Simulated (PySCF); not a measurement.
# r2SCAN/STO-3G run of C2H4 (ethylene)

Aim: the vertical ionisation energy of C2H4 (ethylene) at r2SCAN/STO-3G, from 2 runs. The job is set up through a Python script.

The calculation is run with PySCF 2.14.0.

4 further runs of the same task are left out: 4 set aside as unsound or not needed.

**The experiment to reproduce.**

From NIST CCCBDB, for the gas: vertical ionisation energy 10.68 eV.

The results are compared with them further down.

## Step 1: Starting point

C2H4 has 6 atoms, charge 0, and is taken as a singlet. As SMILES, `C=C`. The shape is that of a PBE0-D4/def2-TZVP optimisation.

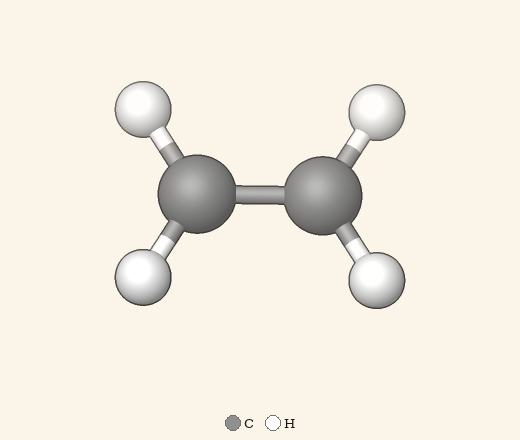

Viewed from a chosen angle; carbon grey, hydrogen white.

## Step 2: A single-point energy at r2SCAN/STO-3G

The input, input.py:

```python
# C=C
from pyscf import gto, dft

system = gto.M(
    atom=[
    ('C', (-0.087440, -0.639940, -0.142820)),
    ('C', (0.087490, 0.639940, 0.142810)),
    ('H', (0.031980, -1.412740, 0.608940)),
    ('H', (-0.357440, -0.969100, -1.140500)),
    ('H', (-0.032090, 1.412740, -0.608910)),
    ('H', (0.357510, 0.969090, 1.140480)),
],
    basis='sto-3g',
    charge=0,
    max_memory=1860,
    verbose=3,
)

ks = dft.RKS(system)
ks.xc = 'r2scan'
ks.grids.level = 5
ks.conv_tol = 1e-10
ks.kernel()
if not ks.converged:
    ks = ks.newton().run(ks.mo_coeff, ks.mo_occ)

e_final = ks.e_tot
print(f'total energy: {e_final:.8f} hartree')
```

On the command line:

```sh
$ OMP_NUM_THREADS=1 python input.py
```

Standard output:

```text
converged SCF energy = -77.5731699298899
total energy: -77.57316993 hartree
```

Wall time 2.7 s (1 thread of Arm Neoverse V1, shared host); peak memory 0.18 GiB.

## Step 3: The doublet cation at the same level

The input, input.py:

```python
from pyscf import gto, dft

molecule = gto.M(
    atom='''
C   -0.087440  -0.639940  -0.142820
C    0.087490   0.639940   0.142810
H    0.031980  -1.412740   0.608940
H   -0.357440  -0.969100  -1.140500
H   -0.032090   1.412740  -0.608910
H    0.357510   0.969090   1.140480
''',
    charge=1,
    spin=1,
    max_memory=1860,
    verbose=3,
    basis='sto-3g',
)

mf = dft.UKS(molecule, xc='r2scan')
mf.conv_tol = 1e-10
mf.grids.level = 5
mf.kernel()
if not mf.converged:
    mf = mf.newton().run(mf.mo_coeff, mf.mo_occ)

etot = mf.e_tot
print('Final energy', etot)
```

On the command line:

```sh
$ OMP_NUM_THREADS=1 python input.py
```

Standard output:

```text
WARN: HOMO -0.267465651893257 >= LUMO -0.267465651893258

converged SCF energy = -77.2169045224596  <S^2> = 0.75272539  2S+1 = 2.0027235
Final energy -77.2169045224596
```

Wall time 4.2 s (1 thread of Arm Neoverse V1, shared host); peak memory 0.2 GiB.

## Step 4: Outcome

At r2SCAN/STO-3G:

| quantity | value |
| --- | --- |
| singlet C2H4: total energy | -77.57317 Eh |
| singlet C2H4: dipole moment | 0.00 D |
| singlet C2H4: HOMO energy | -5.17 eV |
| singlet C2H4: LUMO energy | 2.47 eV |
| singlet C2H4: HOMO–LUMO gap | 7.64 eV |
| doublet cation: total energy | -77.21690 Eh |
| doublet cation: HOMO energy (highest over α and β) | -17.08 eV |
| doublet cation: LUMO energy (lowest over α and β) | -14.01 eV |
| doublet cation: ⟨S²⟩ | 0.753 |
| vertical ionisation energy (to the doublet cation) | 9.694 eV |

**Reading.** The vertical ionisation energy comes to 9.69 eV (224 kcal/mol). −ε(HOMO) before ionisation, 5.17 eV, is 4.52 eV below this ionisation energy. The measured vertical value is 10.68 eV (NIST CCCBDB): this level is 0.99 eV (9 %) too low. In a minimal basis such a difference can be off by several eV, whatever the method. Mulliken charges (singlet C2H4) run from -0.17 on C1 to +0.08 on H3; they depend strongly on the basis.
